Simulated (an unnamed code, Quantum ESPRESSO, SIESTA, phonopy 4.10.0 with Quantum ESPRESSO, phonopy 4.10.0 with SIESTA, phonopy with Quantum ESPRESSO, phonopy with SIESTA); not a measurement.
**BN (P6_3/mmc): converging finite-displacement phonons**

Which setting is enough for the force constants of BN (P6_3/mmc)?

Program: Quantum ESPRESSO 7.5. Level of theory: DFT LDA, scalar-relativistic, plane waves, JTH PAW pseudopotentials (first level). Results are calculated unless marked as measured.

The database entry behind the starting cell differs from later determinations by our own check (about 0.3 % short, minor phase), so it need not match the best structure at ambient conditions.

**1. Starting point**

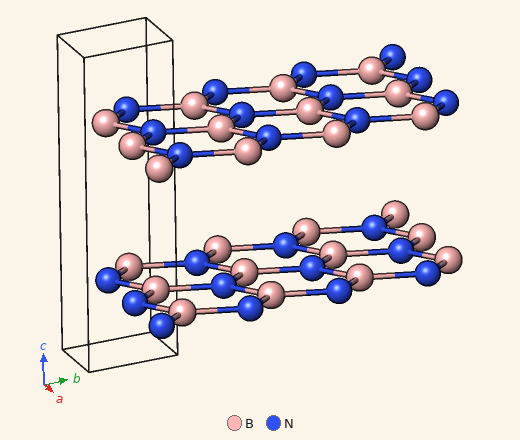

Start, viewed slightly off an axis; boron pink, nitrogen blue. 3×4×1 cells are drawn.

**2. A probe with smearing**

A cheap run with smearing and empty bands tells whether the crystal has a gap, which sets the smearing width and the k meshes later on.

This step: DFT LDA, scalar-relativistic, plane waves, PAW; PAW set soft_1 (unnamed code).

File input.yaml:

```yaml
crystal:
  lattice:
    - [2.49824, 0.0, 0.0]
    - [-1.24912, 2.1635393048, 0.0]
    - [0.0, 0.0, 6.6357]
  atoms:
    - { symbol: B, position: [0.3333333333, 0.6666666667, 0.25] }
    - { symbol: B, position: [0.6666666667, 0.3333333333, 0.75] }
    - { symbol: "N", position: [0.3333333333, 0.6666666667, 0.75] }
    - { symbol: "N", position: [0.6666666667, 0.3333333333, 0.25] }
kpoints:
  mp_grid: { grid: [9, 9, 4] }
hamiltonian:
  xc: lda
  pseudopotentials: { kind: paw, paw: { folder: soft_1 }, xc_functional: pbe }
scf:
  occupations: { method: gaussian, width: 0.1 }
output:
  forces: true
  stress: true
  eigenvalues: true
```

Launch:

```
$ dft run input.yaml --threads 4 --pin off --max-ram 9216MiB --backend cpu --events-out ev --progress --plain --runs-dir out
```

Numbers of over 12 decimals in the logs are rounded to 6 here.

The program printed:

```text
Engine: dft, aarch64-unknown-linux-gnu
Pseudopotentials: kind: paw
Pseudopotential: B, paw, valence charge 3, recommended cutoff 420 eV (normal), soft_1/B.paw
Pseudopotential: N, paw, valence charge 5, recommended cutoff 420 eV (normal), soft_1/N.paw
Functional definition: SPW92
  exchange = slater_x
  correlation = pw_c
Crystal: 4 atoms, lattice volume = 35.866 Å³
Basis set: ecut = 420 eV, 689 PW (Γ)
Bands: 12, of which v1, the nominal top of the filled ones, is band 8 counted from 1 (7 counted from 0)
Symmetry: 24 space group operations
Space group: P63/mmc (ITA 194), of the structure as read, at distance tolerance 3.3e-5 Å
k-points: 36 of 324
Non-local potential: B, projectors of the file, l = 0: 2, l = 1: 2, l = 2: 1
Non-local potential: N, projectors of the file, l = 0: 2, l = 1: 2, l = 2: 1
PAW form: soft (Blöchl's): semilocal exchange-correlation on the pseudo side does not see the compensation charge
[...]
E_smearing   = -0.000000  (= −TS)
  E_closure    = -0.000000  (closes the sum)
  Σ components = -1052.698071   (vs F -1052.698071, Δ=0.00e0)
--- Forces (eV/Å), atoms counted from 1 ---
  atom   1  B      0.00000000    -0.00000000    -0.00000000
  atom   2  B      0.00000000     0.00000000     0.00000000
  atom   3  N      0.00000000    -0.00000000    -0.00000000
  atom   4  N     -0.00000000     0.00000000     0.00000000
  max |Σ_I F_I| component: 3.70e-17 eV/Å
--- Stress (GPa, compression-positive) ---
       -4.401174       0.000000       0.000000
       -0.000000      -4.401174      -0.000000
        0.000000      -0.000000      -0.545020
  P = ⅓ Tr σ = -3.1158 GPa (-31.158 kbar)
--- Band table (eV; the first three rows and the last of 36) ---
  k-point 0: bands = [... 4 lower, 3.1713, 3.1713, 3.2091, 3.2091, 9.4481, 14.5574, 16.0121, 16.0121]
  k-point 1: bands = [... 4 lower, 3.1769, 3.1769, 3.2032, 3.2032, 10.1682, 13.6876, 16.0304, 16.0304]
  k-point 2: bands = [... 4 lower, 3.1898, 3.1898, 3.1898, 3.1898, 11.8710, 11.8710, 16.0747, 16.0747]
  k-point 35: bands = [... 4 lower, -2.5586, -2.5586, 4.4980, 4.4980, 9.0165, 9.0165, 16.1330, 16.1330]
[key lines of the parts left out:]
SCF converged after 8 iterations
Free energy (F): -1052.698071 eV
Fermi energy:    6.610431 eV
```

Wall time 0.46 s (4 threads of Arm Neoverse V1, shared host); peak memory 0.28 GiB.

Worked out from the results:

```
pressure          : -3.116 GPa
gap on the k-mesh : 4.226 eV
volume per atom   : 8.967 Å³
```

A gap of 4.2 eV opens on this mesh, so the crystal is taken as an insulator; the start stands at -3.1 GPa.

**3. The level's own cell, Quantum ESPRESSO LDA**

A level has its own equilibrium cell, which is sought here; levels that aren't relaxed below take the first one's cell. Plane waves with JTH PAW potentials: the basis doesn't move with the atoms and converges with the cutoff.

This step: DFT LDA, scalar-relativistic, plane waves, JTH PAW pseudopotentials (Quantum ESPRESSO 7.5).

File relax.py:

```python
import os
import numpy as np
from ase.io import read, write
from ase.calculators.espresso import Espresso, EspressoProfile
from ase.constraints import FixSymmetry
from ase.optimize import BFGS
from ase.filters import FrechetCellFilter

def calculator(label):
    return Espresso(profile=EspressoProfile(command='mpirun -n 4 pw.x -nk 4', pseudo_dir=os.path.abspath('pseudo')), directory=label,
                    pseudopotentials={'B': 'B.upf', 'N': 'N.upf'}, kpts=(9, 9, 4),
                    input_data=dict(ecutwfc=68.0, ecutrho=340.0, occupations='smearing', smearing='gaussian', degauss=0.002, conv_thr=1e-10,
                                    mixing_beta=0.7, electron_maxstep=200, tprnfor=True, tstress=True))

atoms = read('POSCAR')
atoms.set_constraint(FixSymmetry(atoms, symprec=1e-3))
atoms.calc = calculator('relax')
opt = BFGS(FrechetCellFilter(atoms), trajectory='relax.traj')
if not opt.run(fmax=0.002, steps=80):
    raise RuntimeError('relaxation not converged')
print('cell', atoms.cell.cellpar().round(4), 'volume per atom', round(atoms.get_volume() / len(atoms), 4))
```

File POSCAR:

```
B  N 
 1.0000000000000000
     2.4982400000000000    0.0000000000000000    0.0000000000000000
    -1.2491200000000000    2.1635393048000000    0.0000000000000000
     0.0000000000000000    0.0000000000000000    6.6356999999999999
 B   N  
   2   2
Direct
  0.3333333332999999  0.6666666666999999  0.2500000000000000
  0.6666666667000001  0.3333333333000000  0.7500000000000000
  0.3333333332999999  0.6666666666999999  0.7500000000000000
  0.6666666667000001  0.3333333333000000  0.2500000000000000
```

Launch:

```
$ python relax.py
```

The program printed:

```text
[clock times left out]
Step          Energy          fmax
BFGS:    0    -1050.686877        0.264212
BFGS:    1    -1050.688549        0.206703
BFGS:    2    -1050.690940        0.043725
BFGS:    3    -1050.690965        0.043549
BFGS:    4    -1050.692071        0.065198
BFGS:    5    -1050.691996        0.037749
BFGS:    6    -1050.691933        0.002397
BFGS:    7    -1050.691940        0.000024
cell [  2.4877   2.4877   6.4314  90.      90.     120.    ] volume per atom 8.6171
```

Hardware: 4 MPI ranks.

Relaxation path:

```tsv
step	energy less that of the first step (eV)	volume (Å³)
1	0.0000	35.87
2	-0.0017	35.79
3	-0.0041	35.52
4	-0.0041	35.52
5	-0.0052	34.82
6	-0.0051	34.56
7	-0.0051	34.46
8	-0.0051	34.47
```

```tsv
conventional cell, symmetrised	before	after	change
a (Å)	2.498	2.488	-0.4 %
b (Å)	2.498	2.488	-0.4 %
c (Å)	6.636	6.431	-3.1 %
volume (Å³/atom)	8.97	8.62	-3.9 %
```

The relaxed structure:

```
B N
1.0
     2.48767    0.00000    0.00000
    -1.24384    2.15439    0.00000
     0.00000    0.00000    6.43135
B N
2 2
Direct
  0.33333 0.66667 0.25000
  0.66667 0.33333 0.75000
  0.33333 0.66667 0.75000
  0.66667 0.33333 0.25000
```

Numbers from this step:

- volume per atom: 8.617 Å³

The cutoff is raised for this step, since the stress converges more slowly than the forces and a low one would shrink the cell.

**4. Displaced cells, Quantum ESPRESSO LDA (own cell)**

At the zone centre all cells move alike, so single atoms of the unit cell are moved, by 0.02 Å along the few directions that symmetry leaves unlike. A plane-wave run of another program serves as the yardstick of the series.

File forces.py:

```python
import os
import numpy as np
from ase.io import read, write
from ase.calculators.espresso import Espresso, EspressoProfile
from glob import glob

def calculator(label):
    return Espresso(profile=EspressoProfile(command='mpirun -n 4 pw.x -nk 4', pseudo_dir=os.path.abspath('pseudo')), directory=label,
                    pseudopotentials={'B': 'B.upf', 'N': 'N.upf'}, kpts=(9, 9, 4),
                    input_data=dict(ecutwfc=50.0, ecutrho=250.0, occupations='smearing', smearing='gaussian', degauss=0.002, conv_thr=1e-10,
                                    mixing_beta=0.7, electron_maxstep=200, tprnfor=True, tstress=False))

forces = []
for name in sorted(glob('POSCAR-*')):
    atoms = read(name, format='vasp')
    atoms.calc = calculator(name.replace('POSCAR', 'disp'))
    forces.append(atoms.get_forces())
    print(name, 'energy', round(atoms.get_potential_energy(), 6), 'eV  largest force', round(float(abs(forces[-1]).max()), 5), 'eV/A', flush=True)
np.save('forces.npy', np.array(forces))
```

File POSCAR:

```
B  N 
 1.0000000000000000
     2.4876732072089536    0.0000000000000000    0.0000000000000000
    -1.2438366036044768    2.1543881937568634    0.0000000000000000
     0.0000000000000000    0.0000000000000000    6.4313545000000021
 B   N  
   2   2
Direct
  0.3333333333333333  0.6666666666666666  0.2500000000000000
  0.6666666666666666  0.3333333333333333  0.7500000000000000
  0.3333333333333333  0.6666666666666666  0.7500000000000000
  0.6666666666666666  0.3333333333333333  0.2500000000000000
```

File displace.py:

```python
import phonopy
from phonopy.interface.calculator import read_crystal_structure, write_supercells_with_displacements

cell, info = read_crystal_structure('POSCAR', interface_mode='vasp')
ph = phonopy.Phonopy(cell, supercell_matrix=[1, 1, 1], primitive_matrix='P')
ph.generate_displacements(distance=0.02)
write_supercells_with_displacements('vasp', ph.supercell, ph.supercells_with_displacements)
ph.save('phonopy_disp.yaml')
print(len(ph.supercells_with_displacements), 'displaced supercells of', len(ph.supercell), 'atoms')
```

Launch:

```
$ python displace.py
$ python forces.py
```

The program printed:

```text
POSCAR-001 energy -1050.67353 eV  largest force 0.31155 eV/A
POSCAR-002 energy -1050.673489 eV  largest force 0.31213 eV/A
```

Hardware: 4 MPI ranks.

The largest force component is 0.31 eV/Å. The forces are taken at 50 Ry, well under the cutoff of the relaxation, so they carry a larger basis error.

**5. Force constants by phonopy, Quantum ESPRESSO LDA (own cell)**

Forces over shifts give the constants, symmetry fills in the rest, and the drift of the forces is removed so that the acoustic modes vanish at Γ.

File phonons.py:

```python
import numpy as np
import phonopy

ph = phonopy.load('phonopy_disp.yaml', produce_fc=False, is_nac=False)
f = np.load('forces.npy')
ph.forces = f - f.mean(axis=1, keepdims=True)
ph.produce_force_constants()
ph.symmetrize_force_constants()
ph.run_qpoints([[0, 0, 0]])
print('THz', np.round(ph.qpoints.frequencies[0], 3))
ph.set_irreps([0, 0, 0], degeneracy_tolerance=0.05)
ph.show_irreps()
```

Launch:

```
$ python phonons.py
```

The program printed:

```text
THz [-0.     0.     0.     1.569  1.569  3.632 22.442 24.3   41.59  41.59
 41.59  41.59 ]

-------------------------------
  Irreducible representations
-------------------------------
q-point: [0. 0. 0.]
Point group: 6/mmm
Point group at q-point: 6/mmm

Original rotation matrices:

     1         2         3         4         5         6
 --------  --------  --------  --------  --------  --------
  1  0  0  -1  0  0   1 -1  0  -1  1  0   0 -1  0   0  1  0
  0  1  0   0 -1  0   1  0  0  -1  0  0   1 -1  0  -1  1  0
  0  0  1   0  0 -1   0  0  1   0  0 -1   0  0  1   0  0 -1

     7         8         9        10        11        12
 --------  --------  --------  --------  --------  --------
 -1  0  0   1  0  0  -1  1  0   1 -1  0   0  1  0   0 -1  0
  0 -1  0   0  1  0  -1  0  0   1  0  0  -1  1  0   1 -1  0
  0  0  1   0  0 -1   0  0  1   0  0 -1   0  0  1   0  0 -1

    13        14        15        16        17        18
 --------  --------  --------  --------  --------  --------
  0 -1  0   0  1  0  -1  0  0   1  0  0  -1  1  0   1 -1  0
 -1  0  0   1  0  0  -1  1  0   1 -1  0   0  1  0   0 -1  0
  0  0 -1   0  0  1   0  0 -1   0  0  1   0  0 -1   0  0  1

    19        20        21        22        23        24
 --------  --------  --------  --------  --------  --------
  0  1  0   0 -1  0   1  0  0  -1  0  0   1 -1  0  -1  1  0
  1  0  0  -1  0  0   1 -1  0  -1  1  0   0 -1  0   0  1  0
  0  0 -1   0  0  1   0  0 -1   0  0  1   0  0 -1   0  0  1

Transformation matrix:

 1.000  0.000  0.000
 0.000  1.000  0.000
 0.000  0.000  1.000

Rotation matrices after transformation matrix:

     E         i        C6        S3        C3        S6
 --------  --------  --------  --------  --------  --------
  1  0  0  -1  0  0   1 -1  0  -1  1  0   0 -1  0   0  1  0
  0  1  0   0 -1  0   1  0  0  -1  0  0   1 -1  0  -1  1  0
  0  0  1   0  0 -1   0  0  1   0  0 -1   0  0  1   0  0 -1

    C2        sgh       C3        S6        C6        S3
 --------  --------  --------  --------  --------  --------
 -1  0  0   1  0  0  -1  1  0   1 -1  0   0  1  0   0 -1  0
  0 -1  0   0  1  0  -1  0  0   1  0  0  -1  1  0   1 -1  0
  0  0  1   0  0 -1   0  0  1   0  0 -1   0  0  1   0  0 -1

   C2''       sgv       C2'       sgd      C2''       sgv
 --------  --------  --------  --------  --------  --------
  0 -1  0   0  1  0  -1  0  0   1  0  0  -1  1  0   1 -1  0
 -1  0  0   1  0  0  -1  1  0   1 -1  0   0  1  0   0 -1  0
  0  0 -1   0  0  1   0  0 -1   0  0  1   0  0 -1   0  0  1

    C2'       sgd      C2''       sgv       C2'       sgd
 --------  --------  --------  --------  --------  --------
  0  1  0   0 -1  0   1  0  0  -1  0  0   1 -1  0  -1  1  0
  1  0  0  -1  0  0   1 -1  0  -1  1  0   0 -1  0   0  1  0
  0  0 -1   0  0  1   0  0 -1   0  0  1   0  0 -1   0  0  1

Character table:

  1 (  -0.000): Not found. Try adjusting tolerance value in IRREPS.
    ( 3,   0.0) ( 3, 180.0) ( 2,   0.0) ( 2, 180.0) ( 0,   0.0) ( 0,   0.0)
    ( 1, 180.0) ( 1,   0.0) ( 0,   0.0) ( 0,   0.0) ( 2,   0.0) ( 2, 180.0)
    ( 1, 180.0) ( 1,   0.0) ( 1, 180.0) ( 1,   0.0) ( 1, 180.0) ( 1,   0.0)
    ( 1, 180.0) ( 1,   0.0) ( 1, 180.0) ( 1,   0.0) ( 1, 180.0) ( 1,   0.0)

  4 (   1.569): E2g
    ( 2,   0.0) ( 2,   0.0) ( 1, 180.0) ( 1, 180.0) ( 1, 180.0) ( 1, 180.0)
    ( 2,   0.0) ( 2,   0.0) ( 1, 180.0) ( 1, 180.0) ( 1, 180.0) ( 1, 180.0)
    ( 0,   0.0) ( 0,   0.0) ( 0,   0.0) ( 0,   0.0) ( 0,   0.0) ( 0,   0.0)
    ( 0,   0.0) ( 0,   0.0) ( 0,   0.0) ( 0,   0.0) ( 0,   0.0) ( 0,   0.0)

  6 (   3.632): B1g
    ( 1,   0.0) ( 1,   0.0) ( 1, 180.0) ( 1, 180.0) ( 1,   0.0) ( 1,   0.0)
    ( 1, 180.0) ( 1, 180.0) ( 1,   0.0) ( 1,   0.0) ( 1, 180.0) ( 1, 180.0)
    ( 1, 180.0) ( 1, 180.0) ( 1,   0.0) ( 1,   0.0) ( 1, 180.0) ( 1, 180.0)
    ( 1,   0.0) ( 1,   0.0) ( 1, 180.0) ( 1, 180.0) ( 1,   0.0) ( 1,   0.0)

  7 (  22.442): A2u
    ( 1,   0.0) ( 1, 180.0) ( 1,   0.0) ( 1, 180.0) ( 1,   0.0) ( 1, 180.0)
    ( 1,   0.0) ( 1, 180.0) ( 1,   0.0) ( 1, 180.0) ( 1,   0.0) ( 1, 180.0)
    ( 1, 180.0) ( 1,   0.0) ( 1, 180.0) ( 1,   0.0) ( 1, 180.0) ( 1,   0.0)
    ( 1, 180.0) ( 1,   0.0) ( 1, 180.0) ( 1,   0.0) ( 1, 180.0) ( 1,   0.0)

  8 (  24.300): B1g
    ( 1,   0.0) ( 1,   0.0) ( 1, 180.0) ( 1, 180.0) ( 1,   0.0) ( 1,   0.0)
    ( 1, 180.0) ( 1, 180.0) ( 1,   0.0) ( 1,   0.0) ( 1, 180.0) ( 1, 180.0)
    ( 1, 180.0) ( 1, 180.0) ( 1,   0.0) ( 1,   0.0) ( 1, 180.0) ( 1, 180.0)
    ( 1,   0.0) ( 1,   0.0) ( 1, 180.0) ( 1, 180.0) ( 1,   0.0) ( 1,   0.0)

  9 (  41.590): Not found. Try adjusting tolerance value in IRREPS.
    ( 4,   0.0) ( 0,   0.0) ( 0,   0.0) ( 2, 180.0) ( 2, 180.0) ( 0,   0.0)
    ( 0,   0.0) ( 4,   0.0) ( 2, 180.0) ( 0,   0.0) ( 0,   0.0) ( 2, 180.0)
    ( 0,   0.0) ( 0,   0.0) ( 0,   0.0) ( 0,   0.0) ( 0,   0.0) ( 0,   0.0)
    ( 0,   0.0) ( 0,   0.0) ( 0,   0.0) ( 0,   0.0) ( 0,   0.0) ( 0,   0.0)
```

Numbers from this step:

* highest optical zone-centre mode (no LO-TO term): 1387 cm⁻¹
* lowest optical zone-centre mode: 52.33 cm⁻¹

No LO-TO term; unit eigenvectors of the mass-weighted matrix. The modes at Γ (shares of kinetic energy by element, %):

```tsv
mode	frequency (cm⁻¹)	B %	N %
1	0.0	44	56
2	0.0	44	56
3	0.0	44	56
4	52.3	44	56
5	52.3	44	56
6	121.2	44	56
7	748.6	56	44
8	810.5	56	44
9	1387.3	56	44
10	1387.3	56	44
11	1387.3	56	44
12	1387.3	56	44
```

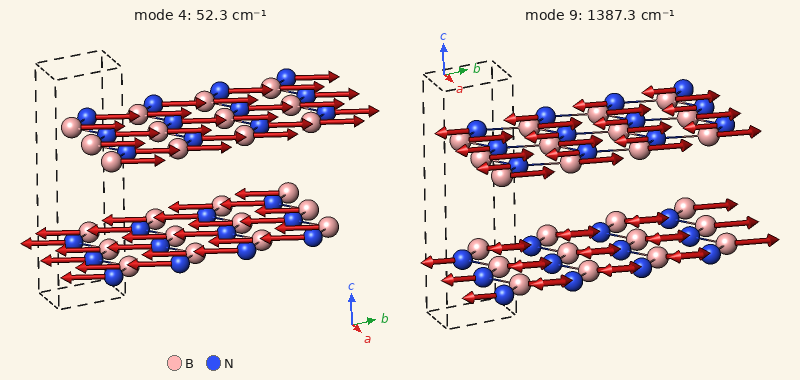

Displacement patterns of modes 4 and 9 at Γ; arrows are exaggerated. 3×4×1 cells are drawn.

The lowest optical mode at Γ lies at 52 cm⁻¹.

**6. Forces on displaced atoms, cutoff 600 Ry**

The cutoff sets the plane-wave basis or, with atomic orbitals, the real-space grid on which the energy ripples as atoms move; second derivatives magnify both errors, so it is scanned. Strictly confined atomic orbitals (DZP) keep the basis small; forces then carry an error of the basis and a ripple from the real-space grid.

This step: DFT LDA, numerical atomic orbitals (DZP), PseudoDojo norm-conserving pseudopotentials converted to PSML (SIESTA 5.4.2).

File forces.py:

```python
import os
import numpy as np
from ase.io import read, write
from ase.units import Rydberg
from ase.calculators.siesta import Siesta
from ase.calculators.siesta.parameters import Species
from glob import glob

def calculator(label):
    return Siesta(label='siesta', directory=label, command='mpirun -n 4 siesta < PREFIX.fdf > PREFIX.out', xc='PW92', basis_set='DZP',
                  energy_shift=0.005 * Rydberg, mesh_cutoff=600 * Rydberg, spin='non-polarized', pseudo_path=os.path.abspath('pseudo'), symlink_pseudos=True,
                  species=[Species(symbol=e, basis_set='DZP', pseudopotential=e + '.psml') for e in ['B', 'N']],
                  fdf_arguments={'kgrid.MonkhorstPack': ['9 0 0 0.0', '0 9 0 0.0', '0 0 4 0.0'], 'SCF.DM.Tolerance': 1e-6, 'MaxSCFIterations': 200, 'SCF.MustConverge': True,
                                 'ElectronicTemperature': '0.01 eV', 'SCF.Mixer.Weight': 0.2, 'SCF.Mixer.History': 8, 'Diag.ParallelOverK': True})

forces = []
for name in sorted(glob('POSCAR-*')):
    atoms = read(name, format='vasp')
    atoms.calc = calculator(name.replace('POSCAR', 'disp'))
    forces.append(atoms.get_forces())
    print(name, 'energy', round(atoms.get_potential_energy(), 6), 'eV  largest force', round(float(abs(forces[-1]).max()), 5), 'eV/A', flush=True)
np.save('forces.npy', np.array(forces))
```

POSCAR is that of step 4.

displace.py is that of step 4.

Launch:

```
$ python displace.py
$ python forces.py
```

The program printed:

```text
POSCAR-001 energy -729.666103 eV  largest force 0.34073 eV/A
POSCAR-002 energy -729.666098 eV  largest force 0.3411 eV/A
```

Hardware: 4 MPI ranks.

The largest force component is 0.34 eV/Å.

**7. Force constants by phonopy, cutoff 600 Ry**

phonons.py is that of step 5.

Launch:

```
$ python phonons.py
```

The program printed:

```text
THz [-0.    -0.     0.     1.857  1.857  3.622 21.706 23.633 43.471 43.471
 43.483 43.483]

-------------------------------
  Irreducible representations
-------------------------------
q-point: [0. 0. 0.]
Point group: 6/mmm
Point group at q-point: 6/mmm

Original rotation matrices:

     1         2         3         4         5         6
 --------  --------  --------  --------  --------  --------
  1  0  0  -1  0  0   1 -1  0  -1  1  0   0 -1  0   0  1  0
  0  1  0   0 -1  0   1  0  0  -1  0  0   1 -1  0  -1  1  0
  0  0  1   0  0 -1   0  0  1   0  0 -1   0  0  1   0  0 -1

     7         8         9        10        11        12
 --------  --------  --------  --------  --------  --------
[...]
13        14        15        16        17        18
 --------  --------  --------  --------  --------  --------
[...]
19        20        21        22        23        24
[...]
Transformation matrix:

 1.000  0.000  0.000
 0.000  1.000  0.000
 0.000  0.000  1.000

Rotation matrices after transformation matrix:

     E         i        C6        S3        C3        S6
[...]
C2        sgh       C3        S6        C6        S3
[...]
C2''       sgv       C2'       sgd      C2''       sgv
 --------  --------  --------  --------  --------  --------
[...]
C2'       sgd      C2''       sgv       C2'       sgd
 --------  --------  --------  --------  --------  --------
[...]
1  0  0  -1  0  0   1 -1  0  -1  1  0   0 -1  0   0  1  0
  0  0 -1   0  0  1   0  0 -1   0  0  1   0  0 -1   0  0  1

Character table:

  1 (  -0.000): Not found. Try adjusting tolerance value in IRREPS.
    ( 3,   0.0) ( 3, 180.0) ( 2,   0.0) ( 2, 180.0) ( 0,   0.0) ( 0,   0.0)
    ( 1, 180.0) ( 1,   0.0) ( 0,   0.0) ( 0,   0.0) ( 2,   0.0) ( 2, 180.0)
    ( 1, 180.0) ( 1,   0.0) ( 1, 180.0) ( 1,   0.0) ( 1, 180.0) ( 1,   0.0)
[...]
4 (   1.857): E2g
[...]
6 (   3.622): B1g
[...]
7 (  21.706): A2u
[...]
8 (  23.633): B1g
[...]
9 (  43.471): Not found. Try adjusting tolerance value in IRREPS.
[...]
( 0,   0.0) ( 0,   0.0) ( 0,   0.0) ( 0,   0.0) ( 0,   0.0) ( 0,   0.0)
    ( 0,   0.0) ( 0,   0.0) ( 0,   0.0) ( 0,   0.0) ( 0,   0.0) ( 0,   0.0)
```

The highest optical mode goes from 1387 cm⁻¹ in the first run to 1450 cm⁻¹ in the same cell.

**8. The two compared: Quantum ESPRESSO LDA JTH PAW 50 (own cell) and SIESTA LDA DZP, grid 600 Ry**

Modes are matched by rank at each shared wavevector, so modes of unlike symmetry can be paired where their order differs.

Numbers from this step:

* root-mean-square difference: 43.61 cm⁻¹
* largest difference: 63.12 cm⁻¹

Mode numbers are those of the first run; the acoustic modes at Γ are left out. Frequencies side by side, by row:

```tsv
q (reciprocal lattice)	mode	Quantum ESPRESSO LDA JTH PAW 50 (own cell) (cm⁻¹)	SIESTA LDA DZP, grid 600 Ry (cm⁻¹)
0 0 0	4	52.33	61.94
0 0 0	5	52.33	61.94
0 0 0	6	121.2	120.8
0 0 0	7	748.6	724
0 0 0	8	810.5	788.3
0 0 0	9	1387	1450
0 0 0	10	1387	1450
0 0 0	11	1387	1450
0 0 0	12	1387	1450
```

The largest difference on the solved modes is 63.1 cm⁻¹, 4.5 % of the first level's highest frequency, between 1387 and 1450 cm⁻¹ as paired by rank.

(Continued in part 2 of 2.)

[Host names and launcher messages were left out of these logs when they were recorded.]

[Logs are printed without paths, hosts, clocks, repeated set-up lines and the standing remarks that a program may print on its own settings, such as how far it seeks lower states.]

[Hosts, paths, dates, database ids (printed as entryN), source tags and the programs' standing remarks are cut or masked in the printed files.]
